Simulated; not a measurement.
# CH2B (doublet): one geometry, many settings at scale of all distances = 1.000

What do other methods and options give for CH2B (doublet) at this geometry, and how long do they take?

Program: an electronic-structure code, Gaussian basis. Level of theory: the settings change from run to run. These are calculated values, not measurements.

18 further runs of the same task are left out: 1 for a known fault of the program, 1 for a mislabelled method, 13 that didn't finish, 3 set aside as unsound or not needed.

## 1. The system

The geometry derives from a PBE0/def2-TZVP stationary point (not a proven minimum). All distances are scaled together.

4 atoms, charge 0, spin multiplicity 2.

Atoms are counted from 1 here; the program's logs count them from 0.

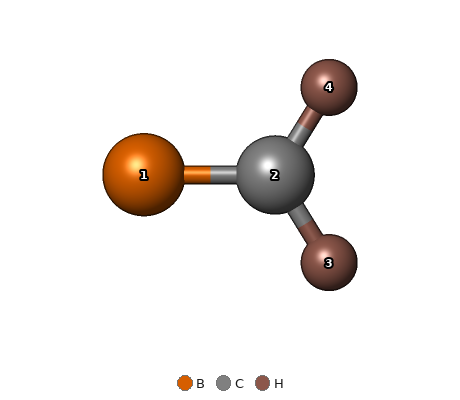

The structure; boron orange, carbon grey, hydrogen brown; atoms are numbered from 1 in the order of the file.

## 2. NEVPT2(7,4)/6-31G*

File in.yaml:

```yaml
crystal:
  periodic: [false, false, false]
  atoms:
    - {symbol: B, position_ang: [0.000000, 0.000000, 0.826501]}
    - {symbol: C, position_ang: [0.000000, 0.000000, -0.555344]}
    - {symbol: H, position_ang: [0.000000, -0.925158, -1.123694]}
    - {symbol: H, position_ang: [0.000000, 0.925158, -1.123694]}
basis:
  gaussian: {orbitals: "6-31G*"}
magnetization: {spin_polarized: false, initial_magnetization: 1}
correlation: {method: sc_nevpt2, electrons: valence, active_space: {window: {electrons: 7, orbitals: 4}}}
```

Started as:

```sh
dft run in.yaml --threads 1 --pin off --events-out ev --progress --plain --max-ram 2393MiB
```

What it wrote:

```text
Functional definition: HF
  name "HF"
  cite "Fock, Z. Phys. 61, 126 (1930) doi:10.1007/BF01340294"
  parent pbe
  exchange = exact_x
  correlation = 0
347 factors; integrals over basis functions are off by at most 1.0e-3 eV
mean field evaluation 1: about -1727.4161 eV, gradient 2.3e1 eV
mean field evaluation 2: about -1727.4191 eV, gradient 2.3e1 eV
mean field evaluation 4: about -1729.6809 eV, gradient 3.2e0 eV
mean field evaluation 8: about -1729.8105 eV, gradient 1.0e-1 eV
mean field evaluation 16: about -1728.9998 eV, gradient 7.4e-2 eV
mean field -1729.81059684 eV, -63.5693669263 hartree, gradient 1.6e-6 eV, S^2 0.750000; 3 other end points of the search recorded, 0 dependent functions left out
reference -1729.81059684 eV, -63.5693669263 hartree; 7, 6 occupied and 27, 28 virtual orbitals, 347 factors
state -1729.81059684 eV, -63.5693669263 hartree
state -1729.81059684 eV, -63.5693669263 hartree; corrected -1734.17217848 eV, -63.7296520952 hartree
state -1728.99978992 eV, -63.5395703214 hartree
state -1728.99978992 eV, -63.5395703214 hartree; corrected -1732.96140331 eV, -63.6851569284 hartree
state -1729.81059684 eV, -63.5693669263 hartree; corrected -1734.17217848 eV, -63.7296520952 hartree
WARN: 3 active orbitals are nearly empty or full. The corrections depend on them more than the energy does, and are more stable in an active space without them
Total energy: -1734.17217848 eV, -63.7296520952 hartree
```

It took 0.45 s on 1 thread of Arm Neoverse V1, shared host.

From the report: 2 determinants; active occupations 2.00, 2.00, 2.00, 1.00. The report marks this result as in doubt.

## 3. MP2 on UHF/cc-pVDZ

File in.yaml:

```yaml
crystal:
  periodic: [false, false, false]
  atoms:
    - {symbol: B, position_ang: [0.000000, 0.000000, 0.826501]}
    - {symbol: C, position_ang: [0.000000, 0.000000, -0.555344]}
    - {symbol: H, position_ang: [0.000000, -0.925158, -1.123694]}
    - {symbol: H, position_ang: [0.000000, 0.925158, -1.123694]}
basis:
  gaussian: {orbitals: cc-pVDZ}
magnetization: {spin_polarized: true, initial_magnetization: 1}
correlation: {method: mp2, electrons: outside_noble_gas}
```

The command is unchanged.

What it wrote:

```text
Functional definition: HF
  name "HF"
  cite "Fock, Z. Phys. 61, 126 (1930) doi:10.1007/BF01340294"
  parent pbe
  exchange = exact_x
  correlation = 0
350 factors; integrals over basis functions are off by at most 9.2e-4 eV
mean field evaluation 1: about -1727.4363 eV, gradient 1.9e1 eV
mean field evaluation 2: about -1727.4377 eV, gradient 1.9e1 eV
mean field evaluation 4: about -1729.9564 eV, gradient 2.7e0 eV
mean field evaluation 8: about -1730.2068 eV, gradient 5.2e-1 eV
mean field evaluation 16: about -1723.9877 eV, gradient 9.4e0 eV
mean field evaluation 32: about -1729.5183 eV, gradient 7.0e-1 eV
mean field evaluation 64: about -1729.5611 eV, gradient 1.1e0 eV
mean field evaluation 96: about -1730.2513 eV, gradient 1.8e-6 eV
mean field -1730.25132932 eV, -63.5855635460 hartree, gradient 1.8e-6 eV, S^2 0.921526; 10 other end points of the search recorded, 0 dependent functions left out
2 core orbitals not correlated: weight in the atoms' cores, before any rotation towards them, 1.000 or more for the frozen orbitals, at most 0.000 for the correlated occupied ones
reference -1730.25132932 eV, -63.5855635460 hartree; 5, 4 occupied and 31, 32 virtual orbitals, 350 factors
second order -4.82386138 eV of doubles, -0.00000000 eV of singles
Total energy: -1735.07519070 eV, -63.7628371819 hartree
```

Run time: 0.51 s. Hardware: 1 thread of Arm Neoverse V1, shared host.

From the report: ⟨S²⟩ of the determinant 0.922 (pure doublet: 0.75).

## 4. HF/STO-3G

in.yaml: that of step 3 with these lines changed.

```diff
@@ -8,4 +8,6 @@
 basis:
-  gaussian: {orbitals: cc-pVDZ}
-magnetization: {spin_polarized: true, initial_magnetization: 1}
-correlation: {method: mp2, electrons: outside_noble_gas}
+  gaussian: {orbitals: STO-3G}
+magnetization: {spin_polarized: false, initial_magnetization: 1}
+hamiltonian: {xc: hf}
+scf: {lower_state_search: off}
+output: {forces: true, orbitals: {seedname: orbitals}}
```

Same command.

What it wrote:

```text
Functional definition: HF
  name "HF"
  cite "Fock, Z. Phys. 61, 126 (1930) doi:10.1007/BF01340294"
  parent pbe
  exchange = exact_x
  correlation = 0
these checks for a lower state are left out or cut short: stability, starts, cluster_reference, orbital_swaps, neighbouring_geometries, increment
156 factors; integrals over basis functions are off by at most 9.9e-5 eV
mean field evaluation 1: about -1705.9279 eV, gradient 1.3e1 eV
mean field evaluation 2: about -1705.9495 eV, gradient 1.3e1 eV
mean field evaluation 4: about -1707.3119 eV, gradient 2.4e0 eV
mean field evaluation 8: about -1707.3814 eV, gradient 5.7e-2 eV
a density is far from that of the atoms, so the factors are made again for it
162 factors; integrals over basis functions are off by at most 1.4e-5 eV
mean field evaluation 16: about -1707.3814 eV, gradient 1.2e-1 eV
mean field -1707.38144452 eV, -62.7451107815 hartree, gradient 8.1e-7 eV, S^2 0.750000; 0 other end points of the search recorded, 0 dependent functions left out
the calculation of the forces begins
reference -1707.38144452 eV, -62.7451107815 hartree; 7, 6 occupied and 5, 6 virtual orbitals, 162 factors
Total energy: -1707.38144452 eV, -62.7451107815 hartree
Atom 0 at     0.000000     0.000000     0.826501 Å, force    -0.000000    -0.000000    -2.265095 eV/Å
Atom 1 at     0.000000     0.000000    -0.555344 Å, force     0.000000     0.000000     2.112940 eV/Å
Atom 2 at     0.000000    -0.925158    -1.123694 Å, force    -0.000000     0.395356     0.076078 eV/Å
Atom 3 at     0.000000     0.925158    -1.123694 Å, force    -0.000000    -0.395356     0.076078 eV/Å
Dipole moment:    -0.000000    -0.000000     0.224627 e Å
Checks for a lower state left out: stability, starts, cluster_reference, orbital_swaps, neighbouring_geometries, increment
```

Run time: 0.09 s. Hardware: 1 thread of Arm Neoverse V1, shared host.

## 5. CISD/STO-3G

in.yaml: that of step 4 with these lines changed.

```diff
@@ -8,6 +8,4 @@
 basis:
-  gaussian: {orbitals: STO-3G}
+  gaussian: {orbitals: STO-3G, point_charges: [{charge: -0.50, position_ang: [4.962, -0.529, -0.615]}]}
 magnetization: {spin_polarized: false, initial_magnetization: 1}
-hamiltonian: {xc: hf}
-scf: {lower_state_search: off}
-output: {forces: true, orbitals: {seedname: orbitals}}
+correlation: {active_space: {ras: {orbitals: [6, 1, 5], electrons: 13, max_holes: 2, max_particles: 2}, fixed_orbitals: true}}
```

Same command.

What it wrote:

```text
Functional definition: HF
  name "HF"
  cite "Fock, Z. Phys. 61, 126 (1930) doi:10.1007/BF01340294"
  parent pbe
  exchange = exact_x
  correlation = 0
156 factors; integrals over basis functions are off by at most 9.9e-5 eV
mean field evaluation 1: about -1705.9080 eV, gradient 1.3e1 eV
mean field evaluation 2: about -1705.9296 eV, gradient 1.3e1 eV
mean field evaluation 4: about -1707.2795 eV, gradient 2.4e0 eV
mean field evaluation 8: about -1707.3495 eV, gradient 5.8e-2 eV
mean field evaluation 16: about -1706.2076 eV, gradient 5.2e-2 eV
a density is far from that of the atoms, so the factors are made again for it
162 factors; integrals over basis functions are off by at most 1.4e-5 eV
mean field evaluation 32: about -1707.3499 eV, gradient 2.6e-1 eV
mean field -1707.34954019 eV, -62.7439383188 hartree, gradient 1.2e-6 eV, S^2 0.750000; 3 other end points of the search recorded, 0 dependent functions left out
reference -1707.34954019 eV, -62.7439383188 hartree; 7, 6 occupied and 5, 6 virtual orbitals, 162 factors
state -1710.53236087 eV, -62.8609048215 hartree
Total energy: -1710.53236087 eV, -62.8609048215 hartree
```

Run time: 0.24 s. Hardware: 1 thread of Arm Neoverse V1, shared host.

From the report: 2,502 determinants.

## 6. CASSCF(1,2)/6-31G*

File in.yaml:

```yaml
crystal:
  periodic: [false, false, false]
  atoms:
    - {symbol: B, position_ang: [0.000000, 0.000000, 0.826501]}
    - {symbol: C, position_ang: [0.000000, 0.000000, -0.555344]}
    - {symbol: H, position_ang: [0.000000, -0.925158, -1.123694]}
    - {symbol: H, position_ang: [0.000000, 0.925158, -1.123694]}
basis:
  gaussian: {orbitals: "6-31G*"}
magnetization: {spin_polarized: false, initial_magnetization: 1}
correlation: {active_space: {window: {electrons: 1, orbitals: 2}, states: [{multiplicity: 2, weights: [0.5, 1]}], root: 0}}
output: {forces: true}
```

Same command.

What it wrote:

```text
Functional definition: HF
  name "HF"
  cite "Fock, Z. Phys. 61, 126 (1930) doi:10.1007/BF01340294"
  parent pbe
  exchange = exact_x
  correlation = 0
620 factors; integrals over basis functions are off by at most 1.4e-7 eV
mean field evaluation 1: about -1727.4161 eV, gradient 2.3e1 eV
mean field evaluation 2: about -1727.4191 eV, gradient 2.3e1 eV
mean field evaluation 4: about -1729.6809 eV, gradient 3.2e0 eV
mean field evaluation 8: about -1729.8105 eV, gradient 1.0e-1 eV
mean field evaluation 16: about -1728.9998 eV, gradient 7.4e-2 eV
mean field -1729.81060064 eV, -63.5693670656 hartree, gradient 1.6e-6 eV, S^2 0.750000; 3 other end points of the search recorded, 0 dependent functions left out
reference -1729.81060064 eV, -63.5693670656 hartree; 7, 6 occupied and 27, 28 virtual orbitals, 620 factors
state -1729.70474077 eV, -63.5654767873 hartree
state -1725.22509574 eV, -63.4008528688 hartree
the calculation of the forces begins
Total energy: -1729.70474077 eV, -63.5654767873 hartree
Atom 0 at     0.000000     0.000000     0.826501 Å, force     0.000000    -0.000000    -0.015503 eV/Å
Atom 1 at     0.000000     0.000000    -0.555344 Å, force    -0.000000     0.000000    -0.266588 eV/Å
Atom 2 at     0.000000    -0.925158    -1.123694 Å, force     0.000000     0.325195     0.141045 eV/Å
Atom 3 at     0.000000     0.925158    -1.123694 Å, force     0.000000    -0.325195     0.141045 eV/Å
Dipole moment:    -0.000000     0.000000     0.102002 e Å
```

Wall time 0.63 s (1 thread of Arm Neoverse V1, shared host).

From the report: 2 determinants; active occupations (of the averaged states) 0.67, 0.33.

[end of part 1 of 2]
